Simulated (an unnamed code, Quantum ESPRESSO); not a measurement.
# honeycomb SnTe, 2 layers, AA stacking in an electric field, part 4 of 6

Aim: how honeycomb SnTe, 2 layers, AA stacking screens a field along its normal, and what the field does to its bands.

Quantum ESPRESSO 7.5; plane-wave DFT, vdW-DF-cx, GBRV ultrasoft pseudopotentials made under PBE; geometry and cross-check by the unnamed code with PAW datasets.

So far. Step 4 (Electrostatic potential): The vacuum is flat to 0.3 meV/Å, so its level is well defined. Inside the slab the curve depends on the local part of the pseudopotentials; only the vacuum level has a meaning of its own. Step 5 (Bands along a path: no field): Along this path the valence top lies between K and Γ and the conduction bottom at K.

## Step 6: Ground state: field 0.1 V/Å

eamp is the field in Hartree atomic units (1 a.u. = 51.42 V/Å). With dipfield on, it is the field in the vacuum beside an isolated sheet. The run starts from the density of the one before.

Contents of f1.in:

```
&control
  prefix = 'f1'
  outdir = './out'
  pseudo_dir = './pseudo'
  calculation = 'scf'
  tprnfor = .true.
  tefield = .true.
  dipfield = .true.
/
&system
  ibrav = 0
  nat = 4
  ntyp = 2
  ecutwfc = 40
  ecutrho = 200
  input_dft = 'vdw-df-cx'
  occupations = 'smearing'
  smearing = 'fd'
  degauss = 0.004
  edir = 3
  emaxpos = 0.97
  eopreg = 0.04
  eamp = 0.00194469
/
&electrons
  conv_thr = 1e-09
  mixing_beta = 0.4
  electron_maxstep = 120
  mixing_mode = 'plain'
  startingpot = 'file'
/
ATOMIC_SPECIES
  Te  127.6000  te_pbe_v1.uspp.F.UPF
  Sn  118.7100  sn_pbe_v1.4.uspp.F.UPF
CELL_PARAMETERS angstrom
  4.15414484861047 -0.00000000000000 0.00000000000000
  -2.07707242430523 3.59759496989693 -0.00000000000000
  0.00000000000000 -0.00000000000000 23.68000000000000
ATOMIC_POSITIONS crystal
  Te  0.666666666667 0.333333333333 0.363209896189
  Sn  0.333333333333 0.666666666667 0.434805347444
  Te  0.666666666667 0.333333333333 0.565000387581
  Sn  0.333333333333 0.666666666667 0.636984368787
K_POINTS automatic
  6 6 1 0 0 0
```

On the command line:

```bash
cp -r out/f0.save out/f1.save
OMP_NUM_THREADS=1 mpirun -n 4 pw.x -nk 2 -in f1.in > f1.out
```

The log of the run:

```text
[banner, memory and clock lines left out]
Program PWSCF v.7.5 starts
[...]
number of electrons       =        40.00
     number of Kohn-Sham states=           24
     kinetic-energy cutoff     =      40.0000  Ry
     charge density cutoff     =     200.0000  Ry
[...]
number of k points=    20  Fermi-Dirac smearing, width (Ry)=  0.0040
[...]
Dense  grid:   114255 G-vectors     FFT dimensions: (  36,  36, 216)
[...]
The initial density is read from file :
[...]
negative rho (up, down):  5.463E-05 0.000E+00
[...]
Starting wfcs are   26 randomized atomic wfcs
[...]
negative rho (up, down):  5.476E-05 0.000E+00
[...]
estimated scf accuracy    <       0.02975066 Ry
[...]
negative rho (up, down):  5.325E-05 0.000E+00
[...]
estimated scf accuracy    <       1.45910310 Ry
[...]
negative rho (up, down):  5.345E-05 0.000E+00
[...]
estimated scf accuracy    <       0.00376236 Ry
[...]
negative rho (up, down):  5.374E-05 0.000E+00
[...]
estimated scf accuracy    <       0.00253753 Ry
[...]
negative rho (up, down):  5.404E-05 0.000E+00
[...]
estimated scf accuracy    <       0.00093487 Ry
[...]
negative rho (up, down):  5.424E-05 0.000E+00
[...]
estimated scf accuracy    <       0.00042571 Ry
[...]
negative rho (up, down):  5.469E-05 0.000E+00
[...]
estimated scf accuracy    <       0.00030259 Ry
[...]
negative rho (up, down):  5.500E-05 0.000E+00
[...]
estimated scf accuracy    <       0.00010679 Ry
[...]
negative rho (up, down):  5.504E-05 0.000E+00
[...]
estimated scf accuracy    <       0.00000399 Ry
[...]
negative rho (up, down):  5.507E-05 0.000E+00
[...]
estimated scf accuracy    <       0.00000186 Ry
[...]
negative rho (up, down):  5.511E-05 0.000E+00
[...]
estimated scf accuracy    <       0.00000060 Ry
[...]
negative rho (up, down):  5.510E-05 0.000E+00
[...]
estimated scf accuracy    <       0.00000002 Ry
[...]
negative rho (up, down):  5.510E-05 0.000E+00
[...]
estimated scf accuracy    <          2.5E-09 Ry
[...]
negative rho (up, down):  5.509E-05 0.000E+00
[...]
estimated scf accuracy    <          1.3E-09 Ry
[...]
negative rho (up, down):  5.509E-05 0.000E+00
[...]
Computed dipole along edir(3) :
        Dipole                0.3143 Ry au,          0.7989 Debye
        Dipole field          0.0017 Ry au,
        E field amplitude [Ha a.u.]:  1.9447E-03
        Potential amp.        0.0250 Ry
        Total length         42.9588 bohr
[...]
the Fermi energy is    -0.0078 ev
!    total energy              =    -371.06050020 Ry
     estimated scf accuracy    <          1.3E-10 Ry
     smearing contrib. (-TS)   =      -0.00002426 Ry
     internal energy E=F+TS    =    -371.06047594 Ry
[...]
one-electron contribution =   -1260.50889307 Ry
     hartree contribution      =     642.30782189 Ry
     xc contribution           =    -114.19311657 Ry
     ewald contribution        =     361.33441447 Ry
     electric field correction =      -0.00070266 Ry
     convergence has been achieved in  15 iterations
     negative rho (up, down):  5.509E-05 0.000E+00
[...]
Total force =     0.005761     Total SCF correction =     0.000072
[...]
```

Hardware: 4 MPI ranks of Arm Neoverse V2, shared host.

Read from the output:

```
free energy                          : -5048.5353 eV
energy at zero smearing              : -5048.5351 eV
Fermi energy                         : -0.0078 eV
dipole along the normal              : 0.1663 e·Å
valence top, on the run's zero       : -0.3753 eV
conduction bottom, on the run's zero : 0.3105 eV
gap by band count                    : 0.6858 eV
```

The dipole goes from 0.0918 to 0.1663 e Å, 0.7455 e Å per V/Å.

## Step 7: Potential by pp.x

Contents of f1.pot.in:

```
&inputpp
  prefix = 'f1'
  outdir = './out'
  filplot = 'f1.pot.dat'
  plot_num = 11
/
```

On the command line:

```bash
OMP_NUM_THREADS=1 mpirun -n 4 pp.x -in f1.pot.in > f1.pot.out
```

Hardware: 4 MPI ranks.

Read from the output:

| Property | Result |
| --- | --- |
| slope of the potential above | 0.1002 eV/Å |
| upper vacuum line continued to the top atoms, over the valence top | 4.061 eV |
| slope of the potential below | 0.09989 eV/Å |
| lower vacuum line continued to the bottom atoms, over the valence top | 5.427 eV |

The slope in the vacuum is 0.100 eV/Å for an applied 0.10 V/Å, as it should be.

## Step 8: Self-consistent run: field 0.2 V/Å

f2.in, as its differences from the input of step 6:

```diff
@@ -1,3 +1,3 @@
 &control
-  prefix = 'f1'
+  prefix = 'f2'
   outdir = './out'
@@ -22,3 +22,3 @@
   eopreg = 0.04
-  eamp = 0.00194469
+  eamp = 0.00388938
 /
```

On the command line:

```bash
cp -r out/f0.save out/f2.save
OMP_NUM_THREADS=1 mpirun -n 4 pw.x -nk 2 -in f2.in > f2.out
```

The log of the run:

```text
[banner, memory and clock lines left out]
Program PWSCF v.7.5 starts
[...]
number of electrons       =        40.00
     number of Kohn-Sham states=           24
     kinetic-energy cutoff     =      40.0000  Ry
     charge density cutoff     =     200.0000  Ry
[...]
number of k points=    20  Fermi-Dirac smearing, width (Ry)=  0.0040
[...]
Dense  grid:   114255 G-vectors     FFT dimensions: (  36,  36, 216)
[...]
The initial density is read from file :
[...]
negative rho (up, down):  5.463E-05 0.000E+00
[...]
Starting wfcs are   26 randomized atomic wfcs
[...]
negative rho (up, down):  5.350E-05 0.000E+00
[...]
estimated scf accuracy    <       0.11450157 Ry
[...]
negative rho (up, down):  4.785E-05 0.000E+00
[...]
estimated scf accuracy    <      11.58223442 Ry
[...]
negative rho (up, down):  4.735E-05 0.000E+00
[...]
estimated scf accuracy    <       0.01998922 Ry
[...]
negative rho (up, down):  4.756E-05 0.000E+00
[...]
estimated scf accuracy    <       0.01925288 Ry
[...]
negative rho (up, down):  4.839E-05 0.000E+00
[...]
estimated scf accuracy    <       0.01541707 Ry
[...]
negative rho (up, down):  4.890E-05 0.000E+00
[...]
estimated scf accuracy    <       0.00671795 Ry
[...]
negative rho (up, down):  4.964E-05 0.000E+00
[...]
estimated scf accuracy    <       0.00558596 Ry
[...]
negative rho (up, down):  5.192E-05 0.000E+00
[...]
estimated scf accuracy    <       0.00401185 Ry
[...]
negative rho (up, down):  5.314E-05 0.000E+00
[...]
estimated scf accuracy    <       0.00125446 Ry
[...]
negative rho (up, down):  5.419E-05 0.000E+00
[...]
estimated scf accuracy    <       0.00036111 Ry
[...]
negative rho (up, down):  5.511E-05 0.000E+00
[...]
estimated scf accuracy    <       0.00004642 Ry
[...]
negative rho (up, down):  5.512E-05 0.000E+00
[...]
estimated scf accuracy    <       0.00000031 Ry
[...]
negative rho (up, down):  5.511E-05 0.000E+00
[...]
estimated scf accuracy    <       0.00000024 Ry
[...]
negative rho (up, down):  5.510E-05 0.000E+00
[...]
estimated scf accuracy    <       0.00000001 Ry
[...]
negative rho (up, down):  5.509E-05 0.000E+00
[...]
estimated scf accuracy    <       0.00000002 Ry
[...]
negative rho (up, down):  5.508E-05 0.000E+00
[...]
estimated scf accuracy    <          1.3E-09 Ry
[...]
negative rho (up, down):  5.508E-05 0.000E+00
[...]
Computed dipole along edir(3) :
        Dipole                0.4546 Ry au,          1.1554 Debye
        Dipole field          0.0024 Ry au,
        E field amplitude [Ha a.u.]:  3.8894E-03
        Potential amp.        0.1287 Ry
        Total length         42.9588 bohr
[...]
the Fermi energy is     0.0118 ev
!    total energy              =    -371.06199584 Ry
     estimated scf accuracy    <          7.0E-10 Ry
     smearing contrib. (-TS)   =      -0.00002032 Ry
     internal energy E=F+TS    =    -371.06197552 Ry
[...]
one-electron contribution =   -1260.45845819 Ry
     hartree contribution      =     642.25905015 Ry
     xc contribution           =    -114.19453327 Ry
     ewald contribution        =     361.33441447 Ry
     electric field correction =      -0.00244868 Ry
     convergence has been achieved in  17 iterations
     negative rho (up, down):  5.508E-05 0.000E+00
[...]
Total force =     0.005127     Total SCF correction =     0.000135
[...]
```

Hardware: 4 MPI ranks.

This step gave:

| Item | Value |
| --- | --- |
| free energy | -5048.5556 eV |
| energy at zero smearing | -5048.5555 eV |
| Fermi energy | 0.0118 eV |
| dipole along the normal | 0.2405 e·Å |
| valence top, on the run's zero | -0.3667 eV |
| conduction bottom, on the run's zero | 0.3403 eV |
| gap by band count | 0.7071 eV |

The dipole goes from 0.0918 to 0.2405 e Å, 0.7439 e Å per V/Å.

## Step 9: Electrostatic potential

Contents of f2.pot.in:

```
&inputpp
  prefix = 'f2'
  outdir = './out'
  filplot = 'f2.pot.dat'
  plot_num = 11
/
```

On the command line:

```bash
OMP_NUM_THREADS=1 mpirun -n 4 pp.x -in f2.pot.in > f2.pot.out
```

Numbers from this step:

| Quantity | Value |
| --- | --- |
| slope of the potential above | 0.2001 eV/Å |
| upper vacuum line continued to the top atoms, over the valence top | 3.940 eV |
| slope of the potential below | 0.1999 eV/Å |
| lower vacuum line continued to the bottom atoms, over the valence top | 5.556 eV |

The slope in the vacuum is 0.200 eV/Å for an applied 0.20 V/Å, as it should be.

## Step 10: Bands along a path: field 0.2 V/Å

Contents of f2.bands.in:

```
&control
  prefix = 'f2.bands'
  outdir = './out'
  pseudo_dir = './pseudo'
  calculation = 'bands'
  tefield = .true.
  dipfield = .true.
/
&system
  ibrav = 0
  nat = 4
  ntyp = 2
  ecutwfc = 40
  ecutrho = 200
  input_dft = 'vdw-df-cx'
  occupations = 'smearing'
  smearing = 'fd'
  degauss = 0.004
  edir = 3
  emaxpos = 0.97
  eopreg = 0.04
  eamp = 0.00388938
  nbnd = 26
/
&electrons
  conv_thr = 1e-07
  mixing_beta = 0.4
  electron_maxstep = 120
  mixing_mode = 'local-TF'
/
ATOMIC_SPECIES
  Te  127.6000  te_pbe_v1.uspp.F.UPF
  Sn  118.7100  sn_pbe_v1.4.uspp.F.UPF
CELL_PARAMETERS angstrom
  4.15414484861047 -0.00000000000000 0.00000000000000
  -2.07707242430523 3.59759496989693 -0.00000000000000
  0.00000000000000 -0.00000000000000 23.68000000000000
ATOMIC_POSITIONS crystal
  Te  0.666666666667 0.333333333333 0.363209896189
  Sn  0.333333333333 0.666666666667 0.434805347444
  Te  0.666666666667 0.333333333333 0.565000387581
  Sn  0.333333333333 0.666666666667 0.636984368787
K_POINTS crystal_b
4
  0.0000000000 0.0000000000 0.0000000000 14
  0.5000000000 0.0000000000 0.0000000000 14
  0.3333333333 0.3333333333 0.0000000000 14
  0.0000000000 0.0000000000 0.0000000000 1
```

On the command line:

```bash
cp -r out/f2.save out/f2.bands.save
cp out/f2.xml out/f2.bands.xml
OMP_NUM_THREADS=1 mpirun -n 4 pw.x -nk 4 -in f2.bands.in > f2.bands.out
```

The log of the run:

```text
[banner, memory and clock lines left out]
Program PWSCF v.7.5 starts
[citation notice left out]

[...]
bravais-lattice index     =            0
     lattice parameter (alat)  =       7.8502  a.u.
     unit-cell volume          =    2388.2083 (a.u.)^3
     number of atoms/cell      =            4
     number of atomic types    =            2
     number of electrons       =        40.00
     number of Kohn-Sham states=           26
     kinetic-energy cutoff     =      40.0000  Ry
     charge density cutoff     =     200.0000  Ry
     Exchange-correlation= VDW-DF-CX
                           (   1   4  27   0   1   0   0)

[...]
PseudoPot. # 1 for Te read from file:
     ./pseudo/te_pbe_v1.uspp.F.UPF
     Pseudo is Ultrasoft + core correction, Zval =  6.0
     Generated by new atomic code, or converted to UPF format
     Using radial grid of  891 points,  5 beta functions with:
                l(1) =   0
                l(2) =   0
                l(3) =   1
                l(4) =   1
                l(5) =   2
     Q(r) pseudized with  6 coefficients,  rinner =    1.800   1.800   1.800
                                                       1.800   1.800

     PseudoPot. # 2 for Sn read from file:
     ./pseudo/sn_pbe_v1.4.uspp.F.UPF
     Pseudo is Ultrasoft + core correction, Zval = 14.0
     Generated by new atomic code, or converted to UPF format
     Using radial grid of  891 points,  6 beta functions with:
                l(1) =   0
                l(2) =   0
                l(3) =   1
                l(4) =   1
                l(5) =   2
                l(6) =   2
     Q(r) pseudized with  8 coefficients,  rinner =    1.350   1.350   1.350
                                                       1.350   1.350

     atomic species   valence    mass     pseudopotential
     Te                6.00   127.60000     Te( 1.00)
     Sn               14.00   118.71000     Sn( 1.00)

     No symmetry found

[...]
number of k points=    43  Fermi-Dirac smearing, width (Ry)=  0.0040
[...]
Dense  grid:   114255 G-vectors     FFT dimensions: (  36,  36, 216)

     Smooth grid:    81637 G-vectors     FFT dimensions: (  32,  32, 192)

     The potential is recalculated from file :
     ./out/f2.bands.save/charge-density

     negative rho (up, down):  5.508E-05 0.000E+00

     %%%%%%%%%%%%%%%%%%%%%%%%%%%%%%%%%%%%%%%%%%%%%%%%%%%%%%%%%%%%%%%%%%%%%%%%
     %                                                                      %
     % You are using vdW-DF, which was implemented by the Thonhauser group. %
     % possible and the two reviews that describe the various versions:     %
     %                                                                      %
     %                                                                      %
     % If you are calculating stress with vdW-DF, please also cite:         %
     %                                                                      %
     %                                                                      %
     %%%%%%%%%%%%%%%%%%%%%%%%%%%%%%%%%%%%%%%%%%%%%%%%%%%%%%%%%%%%%%%%%%%%%%%%

     %%%%%%%%%%%%%%%%%%%%%%%%%%%%%%%%%%%%%%%%%%%%%%%%%%%%%%%%%%%%%%%%%%%%%%%%
     %                                                                      %
     %  vdW-DF NEWS:                                                        %
     %                                                                      %
     %  * vdW-DF3 is now available. DOI: 10.1021/acs.jctc.0c00471           %
     %    use with input_dft = 'vdW-DF3-opt1' or 'vdW-DF3-opt2'             %
     %                                                                      %
     %  * Unscreened and range-separated hybrid vdW-DF-cx functionals       %
     %    DOI: 10.1063/1.4986522 and 10.1088/1361-648X/ac2ad2               %
     %    use with input_dft = 'vdW-DF-cx0'    and 'vdW-DF-ahcx'            %
     %  * Unscreened and range-separated hybrid vdW-DF2-b86r functionals    %
     %    DOI: 10.1063/1.4986522 and DOI: 10.1103/PhysRevX.12.041003        %
     %    use with input_dft = 'vdW-DF2-br0' and 'vdW-DF2-ahbr'             %
     %                                                                      %
     %%%%%%%%%%%%%%%%%%%%%%%%%%%%%%%%%%%%%%%%%%%%%%%%%%%%%%%%%%%%%%%%%%%%%%%%

     Adding external electric field

     Computed dipole along edir(3) :
        Dipole                0.4546 Ry au,          1.1554 Debye
        Dipole field          0.0024 Ry au,

        E field amplitude [Ha a.u.]:  3.8894E-03
        Potential amp.        0.1287 Ry
        Total length         42.9588 bohr

     Starting wfcs are   26 randomized atomic wfcs

     Band Structure Calculation
     Davidson diagonalization with overlap

     ethr =  2.50E-10,  avg # of iterations = 41.9

     End of band structure calculation

          k = 0.0000 0.0000 0.0000 ( 10141 PWs)   bands (ev):

   -21.8200 -21.8200 -21.7659 -21.7659 -21.7533 -21.3065 -21.3065 -21.2576
   -21.2576 -21.2471 -12.4768 -11.8846  -7.1504  -6.1397  -2.0110  -1.2679
    -1.2679  -0.6877  -0.6877  -0.4644   0.9226   2.1566   2.4600   2.4600
     2.9351   2.9351

          k = 0.0357 0.0206 0.0000 ( 10153 PWs)   bands (ev):

   -21.8200 -21.8197 -21.7660 -21.7659 -21.7531 -21.3066 -21.3063 -21.2577
   -21.2576 -21.2470 -12.4660 -11.8738  -7.1442  -6.1407  -2.0222  -1.3622
    -1.2905  -0.8498  -0.7100  -0.3878   1.0168   2.1596   2.4769   2.4790
     2.8827   2.9545

[...]
```

Numbers from this step:

```
valence top, on the run's zero       : -0.2710 eV
conduction bottom, on the run's zero : 0.3406 eV
gap by band count                    : 0.6116 eV
```

Band numbers count within the set of bands kept for display. The electronic bands at the labelled points (eV, zero at the highest filled level of the SCF mesh; v1 is the highest filled band, c1 the lowest empty one):

| point | v4 | v3 | v2 | v1 | c1 | c2 | c3 | c4 |
| --- | --- | --- | --- | --- | --- | --- | --- | --- |
| Γ | -0.90 | -0.32 | -0.32 | -0.10 | 1.29 | 2.52 | 2.83 | 2.83 |
| M | -2.15 | -2.13 | -1.53 | -1.20 | 1.03 | 1.60 | 2.26 | 2.89 |
| K | -2.97 | -2.24 | -1.91 | -1.07 | 0.71 | 1.95 | 2.40 | 3.04 |
| Γ | -0.90 | -0.32 | -0.32 | -0.10 | 1.29 | 2.52 | 2.83 | 2.83 |

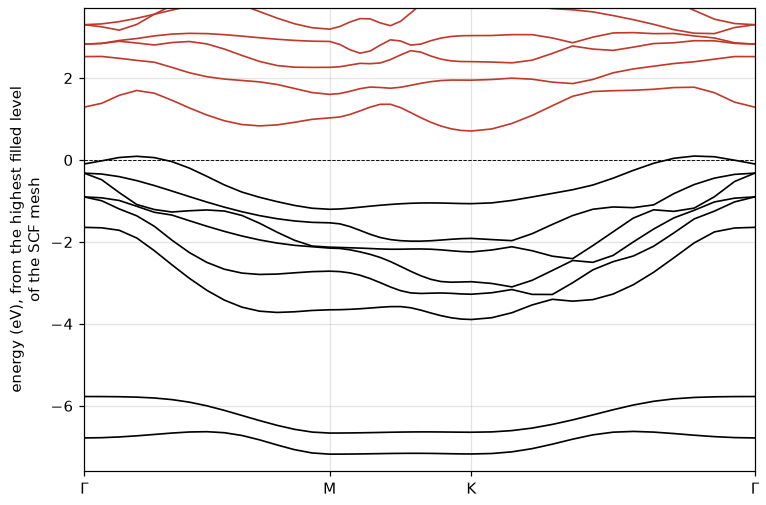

Electronic bands along the path; lines of filled and empty bands in two colours.

Upper empty bands that drop with the field can be states of the vacuum, held by the sawtooth; they depend on the cell's width.

Along this path the valence top lies between K and Γ and the conduction bottom at K.

[end of part 4 of 6]

[Logs are printed without paths, hosts, clocks, repeated set-up lines and the standing remarks that a program may print on its own settings, such as how far it seeks lower states.]

[Hosts, paths, dates, database ids (printed as entryN), source tags and the programs' standing remarks are cut or masked in the printed files.]

[Maps of the electrostatic potential energy from the unnamed code leave out the sawtooth potential of an applied field or a dipole correction, so their vacuum need not be flat; planar profiles and work functions include it.]
